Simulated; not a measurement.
# C₄H₅NO₂: a spread of methods and bases

How do the results and run time of C₄H₅NO₂ respond when the settings are drawn wide?

Program: an electronic-structure code, Gaussian basis. Level of theory: the settings change from run to run. These are calculated values, not measurements.

## Step 1: The geometry

An earlier PBE0-D4 in a triple-zeta def2 set relaxation fixed the geometry.

SMILES `COC(=O)CC#N`, 12 atoms, charge 0, spin multiplicity 1.

Atoms are counted from 1 here; the program's logs count them from 0.

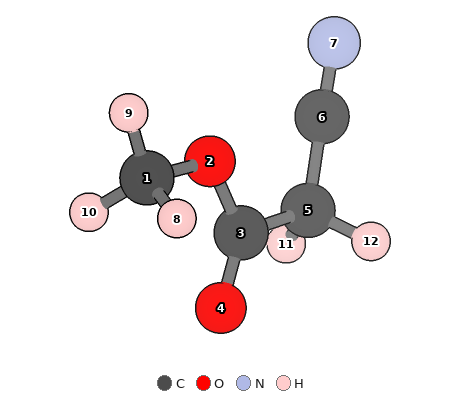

The structure; carbon dark grey, oxygen red, nitrogen light blue, hydrogen pink; atoms are numbered from 1 in the order of the file.

Coordinates:

```
C    -0.1583   -2.0025    0.3897
O     0.1680   -0.6126    0.4268
C    -0.3375    0.1171   -0.5560
O    -1.0261   -0.2980   -1.4444
C     0.0552    1.5811   -0.4601
C     0.8171    1.9645    0.7130
N     1.4186    2.2935    1.6342
H     0.2103   -2.4533   -0.5320
H     0.3311   -2.4409    1.2553
H    -1.2385   -2.1389    0.4468
H    -0.8650    2.1683   -0.5116
H     0.6251    1.8217   -1.3619
```

## Step 2: B97/6-31++G**

Options: high accuracy.

File in.yaml:

```yaml
crystal:
  periodic: [false, false, false]
  atoms:
    - {symbol: C, position_ang: [-0.158347, -2.002494, 0.389730]}
    - {symbol: O, position_ang: [0.168022, -0.612608, 0.426795]}
    - {symbol: C, position_ang: [-0.337470, 0.117129, -0.555956]}
    - {symbol: O, position_ang: [-1.026105, -0.298041, -1.444370]}
    - {symbol: C, position_ang: [0.055196, 1.581091, -0.460057]}
    - {symbol: C, position_ang: [0.817099, 1.964509, 0.712983]}
    - {symbol: N, position_ang: [1.418646, 2.293511, 1.634241]}
    - {symbol: H, position_ang: [0.210297, -2.453277, -0.531975]}
    - {symbol: H, position_ang: [0.331089, -2.440926, 1.255347]}
    - {symbol: H, position_ang: [-1.238496, -2.138887, 0.446819]}
    - {symbol: H, position_ang: [-0.865042, 2.168257, -0.511634]}
    - {symbol: H, position_ang: [0.625112, 1.821746, -1.361912]}
basis:
  gaussian: {orbitals: "6-31++G**"}
hamiltonian: {xc: {name: B97}}
accuracy: high
output: {forces: true}
```

Launch:

```bash
$ dft run in.yaml --threads 2 --pin off --events-out ev --progress --plain --max-ram 32768MiB --backend cpu
```

What it wrote, cut to the lines that bear on the results:

```text
Functional definition: B97
  name "B97"
  cite "Becke, J. Chem. Phys. 107, 8554 (1997) doi:10.1063/1.475007"
[...]
      + integral(e_c_pw_opposite_spin*poly(b97_u_opposite, cos0, cos1, cos2))
3510 factors; integrals over basis functions are off by at most 3.3e-9 eV
[...]
mean field -9810.15698077 eV, -360.5166194802 hartree, gradient 2.7e-8 eV, S^2 0.000000; 0 other end points of the search recorded, 0 dependent functions left out
[...]
reference -9810.15698533 eV, -360.5166196478 hartree; 26, 26 occupied and 137, 137 virtual orbitals, 3510 factors
Total energy: -9810.15698533 eV, -360.5166196478 hartree
Atom 0 at    -0.158347    -2.002494     0.389730 Å, force    -0.045953    -0.349401     0.043081 eV/Å
Atom 1 at     0.168022    -0.612608     0.426795 Å, force     0.299354    -0.031703     0.448381 eV/Å
Atom 2 at    -0.337470     0.117129    -0.555956 Å, force     0.384718     0.435931     0.450828 eV/Å
Atom 3 at    -1.026105    -0.298041    -1.444370 Å, force    -0.771785    -0.439861    -1.009744 eV/Å
Atom 4 at     0.055196     1.581091    -0.460057 Å, force    -0.091187     0.206064    -0.249154 eV/Å
Atom 5 at     0.817099     1.964509     0.712983 Å, force    -0.683928    -0.353572    -1.055617 eV/Å
Atom 6 at     1.418646     2.293511     1.634241 Å, force     0.976679     0.548987     1.489649 eV/Å
Atom 7 at     0.210297    -2.453277    -0.531975 Å, force     0.055544    -0.069639    -0.112168 eV/Å
Atom 8 at     0.331089    -2.440926     1.255347 Å, force     0.064846    -0.054746     0.113842 eV/Å
Atom 9 at    -1.238496    -2.138887     0.446819 Å, force    -0.139389    -0.027308     0.019177 eV/Å
Atom 10 at    -0.865042     2.168257    -0.511634 Å, force    -0.120954     0.088944    -0.014162 eV/Å
Atom 11 at     0.625112     1.821746    -1.361912 Å, force     0.072054     0.046306    -0.124113 eV/Å
Dipole moment:    -0.210469    -0.351523    -0.296775 e Å
```

Wall time 33 s (2 threads of AMD EPYC 7R13, shared host); peak memory 1.2 GiB.

Largest force 1.864 eV/Å, dipole 2.43 D.

## Step 3: BLYP/def2-TZVP

Set apart from the defaults: charge +1, multiplicity 2, D3(BJ) with three-body dispersion.

Changes to in.yaml since step 2:

```diff
@@ -16,5 +16,6 @@
 basis:
-  gaussian: {orbitals: "6-31++G**"}
-hamiltonian: {xc: {name: B97}}
-accuracy: high
+  gaussian: {orbitals: def2-TZVP}
+total_charge: 1
+magnetization: {spin_polarized: true, initial_magnetization: 1}
+hamiltonian: {xc: {name: BLYP}, dispersion: d3bjatm}
 output: {forces: true}
```

Same command.

What it wrote, cut to the lines that bear on the results:

```text
Functional definition: BLYP
  name "BLYP"
  cite "Becke, Phys. Rev. A 38, 3098 (1988) doi:10.1103/PhysRevA.38.3098"
  cite "Lee, Yang & Parr, Phys. Rev. B 37, 785 (1988) doi:10.1103/PhysRevB.37.785"
[...]
1397 factors; their error is unknown
[...]
mean field -9804.19550369 eV, -360.2975392383 hartree, gradient 1.2e-5 eV, S^2 0.753543; 10 other end points of the search recorded, 0 dependent functions left out
[...]
reference -9804.19587324 eV, -360.2975528188 hartree; 26, 25 occupied and 221, 222 virtual orbitals, 1397 factors
Total energy: -9804.70293817 eV, -360.3161871113 hartree
Atom 0 at    -0.158347    -2.002494     0.389730 Å, force    -0.287805    -1.661049     0.124059 eV/Å
Atom 1 at     0.168022    -0.612608     0.426795 Å, force     0.048064     0.897053    -0.207783 eV/Å
Atom 2 at    -0.337470     0.117129    -0.555956 Å, force     1.198476     0.344801     1.664157 eV/Å
Atom 3 at    -1.026105    -0.298041    -1.444370 Å, force    -1.030694    -0.500794    -1.350781 eV/Å
Atom 4 at     0.055196     1.581091    -0.460057 Å, force     0.179668     1.466580    -0.167655 eV/Å
Atom 5 at     0.817099     1.964509     0.712983 Å, force    -1.791888    -1.547728    -2.478225 eV/Å
Atom 6 at     1.418646     2.293511     1.634241 Å, force     1.626635     0.941953     2.450742 eV/Å
Atom 7 at     0.210297    -2.453277    -0.531975 Å, force     0.181907    -0.074223    -0.078332 eV/Å
Atom 8 at     0.331089    -2.440926     1.255347 Å, force     0.132236    -0.025882     0.183074 eV/Å
Atom 9 at    -1.238496    -2.138887     0.446819 Å, force    -0.161383     0.011490     0.124566 eV/Å
Atom 10 at    -0.865042     2.168257    -0.511634 Å, force    -0.260180     0.145139     0.001989 eV/Å
Atom 11 at     0.625112     1.821746    -1.361912 Å, force     0.164963     0.002662    -0.265811 eV/Å
Dipole moment:    -0.245050    -0.179869    -0.386465 e Å
```

Wall time 21 s (2 threads of AMD EPYC 7R13, shared host).

Largest force 3.428 eV/Å, ⟨S²⟩ 0.754.

## Step 4: r2SCAN0/def2-TZVP

Options: atoms shaken by 0.15 Å, D3(BJ) dispersion.

File in.yaml:

```yaml
crystal:
  periodic: [false, false, false]
  atoms:
    - {symbol: C, position_ang: [0.095312, -2.129652, 0.501818]}
    - {symbol: O, position_ang: [-0.148476, -0.768295, 0.275813]}
    - {symbol: C, position_ang: [-0.389143, 0.087209, -0.634609]}
    - {symbol: O, position_ang: [-1.393912, -0.160999, -1.408279]}
    - {symbol: C, position_ang: [-0.070595, 1.562804, -0.308897]}
    - {symbol: C, position_ang: [0.744080, 1.713458, 0.746273]}
    - {symbol: N, position_ang: [1.321837, 2.176016, 1.494629]}
    - {symbol: H, position_ang: [0.507567, -2.380381, -0.758159]}
    - {symbol: H, position_ang: [0.397477, -2.454153, 1.224951]}
    - {symbol: H, position_ang: [-1.272803, -2.056874, 0.432903]}
    - {symbol: H, position_ang: [-0.949506, 1.911584, -0.297972]}
    - {symbol: H, position_ang: [0.603212, 1.764802, -1.266800]}
basis:
  gaussian: {orbitals: def2-TZVP}
hamiltonian: {xc: {name: r2SCAN0}, dispersion: d3bj}
```

The command is unchanged.

What it wrote, cut to the lines that bear on the results:

```text
Warning: the engine holds no damping parameters fitted to this dispersion correction and functional, so the run takes those fitted to r2scan0 beside the three-body term, which d3bj leaves out (hamiltonian.dispersion, under Limitations)
Functional definition: r2SCAN0
  name "r2SCAN0"
  cite "Bursch, Neugebauer, Ehlert & Grimme, J. Chem. Phys. 156, 134105 (2022) doi:10.1063/5.0086040"
  cite "Furness, Kaplan, Ning, Perdew & Sun, J. Phys. Chem. Lett. 11, 8208 (2020) doi:10.1021/acs.jpclett.0c02405"
  cite "Furness, Kaplan, Ning, Perdew & Sun, J. Phys. Chem. Lett. 11, 9248 (2020) doi:10.1021/acs.jpclett.0c03077"
  parent r2scan
[...]
1397 factors; their error is unknown
[...]
mean field -9801.95542917 eV, -360.2152180178 hartree, gradient 1.3e-5 eV, S^2 0.000000; 0 other end points of the search recorded, 0 dependent functions left out
reference -9801.95543847 eV, -360.2152183598 hartree; 26, 26 occupied and 221, 221 virtual orbitals, 1397 factors
Total energy: -9802.03936686 eV, -360.2183026712 hartree
```

Wall time 7.5 s (2 threads of AMD EPYC 7R13, shared host).

## Step 5: wB97X/6-31++G**

This run has coordinates scaled by 1.25, a grid of angular degree 11, a point charge of 0.50 e beside it.

File in.yaml:

```yaml
crystal:
  periodic: [false, false, false]
  atoms:
    - {symbol: C, position_ang: [-0.197933, -2.503117, 0.487162]}
    - {symbol: O, position_ang: [0.210027, -0.765760, 0.533494]}
    - {symbol: C, position_ang: [-0.421837, 0.146411, -0.694944]}
    - {symbol: O, position_ang: [-1.282632, -0.372552, -1.805463]}
    - {symbol: C, position_ang: [0.068995, 1.976364, -0.575071]}
    - {symbol: C, position_ang: [1.021373, 2.455637, 0.891229]}
    - {symbol: N, position_ang: [1.773307, 2.866889, 2.042801]}
    - {symbol: H, position_ang: [0.262871, -3.066596, -0.664968]}
    - {symbol: H, position_ang: [0.413861, -3.051158, 1.569183]}
    - {symbol: H, position_ang: [-1.548120, -2.673609, 0.558523]}
    - {symbol: H, position_ang: [-1.081303, 2.710322, -0.639543]}
    - {symbol: H, position_ang: [0.781390, 2.277182, -1.702390]}
basis:
  gaussian: {orbitals: "6-31++G**", final_grid: {core_spheres: 5, valence_spheres: 4, degree: 11}, point_charges: [{charge: 0.50, position_ang: [5.718, -0.392, -0.492]}]}
hamiltonian: {xc: {name: wB97X}}
output: {forces: true}
```

Launched as before.

What it wrote, cut to the lines that bear on the results:

```text
Functional definition: wB97X
  name "wB97X"
  cite "Chai & Head-Gordon, J. Chem. Phys. 128, 084106 (2008) doi:10.1063/1.2834918"
  cite "Becke, J. Chem. Phys. 107, 8554 (1997) doi:10.1063/1.475007"
[...]
  # The coefficients of nought are those of the uniform gas.
[...]
      + exact_x_lr(omega)
[...]
      + integral(e_c_pw_opposite_spin*poly(b97_u_opposite, 1, cos1, cos2, cos3, cos4))
1484 factors; integrals over basis functions are off by at most 1.0e-3 eV
386 factors; integrals over basis functions are off by at most 2.6e-5 eV
[...]
mean field -9796.44400897 eV, -360.0126770615 hartree, gradient 1.4e-5 eV, S^2 0.000000; 0 other end points of the search recorded, 0 dependent functions left out
[...]
reference -9796.44393817 eV, -360.0126744596 hartree; 26, 26 occupied and 137, 137 virtual orbitals, 1484 factors
Total energy: -9796.44393817 eV, -360.0126744596 hartree
[...]
Atom 2 at    -0.421837     0.146411    -0.694944 Å, force    -3.094251    -3.686716    -3.308084 eV/Å
Atom 3 at    -1.282632    -0.372552    -1.805463 Å, force     6.814078     4.128843     8.645999 eV/Å
Atom 4 at     0.068995     1.976364    -0.575071 Å, force    -0.386662     0.750507    -0.946588 eV/Å
Atom 5 at     1.021373     2.455637     0.891229 Å, force     5.270267     2.704787     8.240507 eV/Å
Atom 6 at     1.773307     2.866889     2.042801 Å, force    -7.976819    -4.360647   -12.426178 eV/Å
Atom 7 at     0.262871    -3.066596    -0.664968 Å, force    -1.522181     2.299183     3.998670 eV/Å
Atom 8 at     0.413861    -3.051158     1.569183 Å, force    -2.037227     2.390481    -3.759207 eV/Å
Atom 9 at    -1.548120    -2.673609     0.558523 Å, force     4.774805     0.938117    -0.249503 eV/Å
Atom 10 at    -1.081303     2.710322    -0.639543 Å, force     4.004809    -2.663780     0.529633 eV/Å
Atom 11 at     0.781390     2.277182    -1.702390 Å, force    -2.288293    -1.189061     4.091845 eV/Å
Dipole moment:    -0.351784    -0.423109    -0.336011 e Å
```

Run time: 4.9 s. Hardware: 2 threads of AMD EPYC 7R13, shared host.

Largest force 15.397 eV/Å, dipole 3.10 D.

## Step 6: SPW92/pcseg-2

Options: charge +1, multiplicity 2, coordinates scaled by 1.05.

File in.yaml:

```yaml
crystal:
  periodic: [false, false, false]
  atoms:
    - {symbol: C, position_ang: [-0.166264, -2.102619, 0.409216]}
    - {symbol: O, position_ang: [0.176423, -0.643239, 0.448135]}
    - {symbol: C, position_ang: [-0.354343, 0.122985, -0.583753]}
    - {symbol: O, position_ang: [-1.077410, -0.312943, -1.516589]}
    - {symbol: C, position_ang: [0.057956, 1.660146, -0.483060]}
    - {symbol: C, position_ang: [0.857953, 2.062735, 0.748632]}
    - {symbol: N, position_ang: [1.489578, 2.408187, 1.715953]}
    - {symbol: H, position_ang: [0.220812, -2.575941, -0.558573]}
    - {symbol: H, position_ang: [0.347644, -2.562973, 1.318114]}
    - {symbol: H, position_ang: [-1.300421, -2.245831, 0.469160]}
    - {symbol: H, position_ang: [-0.908294, 2.276670, -0.537216]}
    - {symbol: H, position_ang: [0.656368, 1.912833, -1.430007]}
basis:
  gaussian: {orbitals: pcseg-2}
total_charge: 1
magnetization: {spin_polarized: true, initial_magnetization: 1}
hamiltonian: {xc: {name: SPW92}}
output: {forces: true}
```

Launch:

```bash
$ dft run in.yaml --threads 2 --pin off --events-out ev --progress --plain --max-ram 32768MiB --backend cuda --devices 0, --max-vram 18GiB
```

What it wrote, cut to the lines that bear on the results:

```text
Functional definition: SPW92
  name "SPW92"
  cite "Dirac, Proc. Camb. Phil. Soc. 26, 376 (1930) doi:10.1017/S0305004100016108"
  cite "Slater, Phys. Rev. 81, 385 (1951) doi:10.1103/PhysRev.81.385"
  cite "Perdew & Wang, Phys. Rev. B 45, 13244 (1992) doi:10.1103/PhysRevB.45.13244"
[...]
1360 factors; their error is unknown
[...]
mean field -9725.42348008 eV, -357.4027207642 hartree, gradient 1.8e-6 eV, S^2 0.752991; 10 other end points of the search recorded, 0 dependent functions left out
[...]
reference -9725.42352435 eV, -357.4027223911 hartree; 26, 25 occupied and 254, 255 virtual orbitals, 1360 factors
Total energy: -9725.42352435 eV, -357.4027223911 hartree
Atom 0 at    -0.166264    -2.102619     0.409216 Å, force    -0.181657    -0.158343    -0.144684 eV/Å
Atom 1 at     0.176423    -0.643239     0.448135 Å, force    -1.741927     0.291383    -2.677804 eV/Å
Atom 2 at    -0.354343     0.122985    -0.583753 Å, force    -0.184354    -1.351099     0.169976 eV/Å
Atom 3 at    -1.077410    -0.312943    -1.516589 Å, force     2.326001     1.391602     3.017187 eV/Å
Atom 4 at     0.057956     1.660146    -0.483060 Å, force     0.477306     0.635010     0.621446 eV/Å
Atom 5 at     0.857953     2.062735     0.748632 Å, force     0.104086    -0.525884     0.432171 eV/Å
Atom 6 at     1.489578     2.408187     1.715953 Å, force    -1.758727    -0.913911    -2.727420 eV/Å
Atom 7 at     0.220812    -2.575941    -0.558573 Å, force    -0.266129     0.636510     1.108711 eV/Å
Atom 8 at     0.347644    -2.562973     1.318114 Å, force    -0.441332     0.698587    -0.926874 eV/Å
Atom 9 at    -1.300421    -2.245831     0.469160 Å, force     1.263410     0.328154     0.028003 eV/Å
Atom 10 at    -0.908294     2.276670    -0.537216 Å, force     0.916803    -0.669272     0.151152 eV/Å
Atom 11 at     0.656368     1.912833    -1.430007 Å, force    -0.513480    -0.362736     0.948138 eV/Å
Dipole moment:    -0.233244    -0.189876    -0.368831 e Å
```

It took 27 s on 1 × H100 (card shared with other runs) with 2 threads of AMD EPYC 7R13, shared host; peak host memory 0.85 GiB.

Largest force 4.056 eV/Å, ⟨S²⟩ 0.753.

(Continued in part 2 of 2.)
